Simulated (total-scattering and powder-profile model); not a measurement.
# SeO₃: one structure, two pair distribution functions

SeO₃, tetragonal, space group P4̄2₁c (No. 114), with a = 9.636 Å and c = 5.280 Å. Both functions were computed from this structure, cut at Q = 27 Å⁻¹.

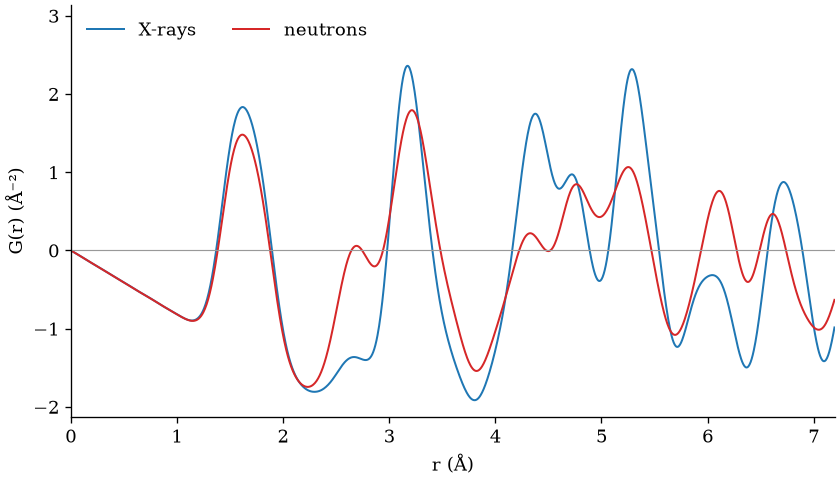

Every pair of atoms contributes at the same distance to both curves, but not with the same weight, since it counts by the product of what both atoms scatter. Se–Se pairs, nearest at 3.12 Å, have a weight of 5.50 with X-rays and 1.58 with neutrons (1 would be a pair of average scatterers). X-rays weigh atoms by their electrons (Se 34 and O 8), neutrons by nuclear scattering lengths (Se 8.0 fm and O 5.8 fm).
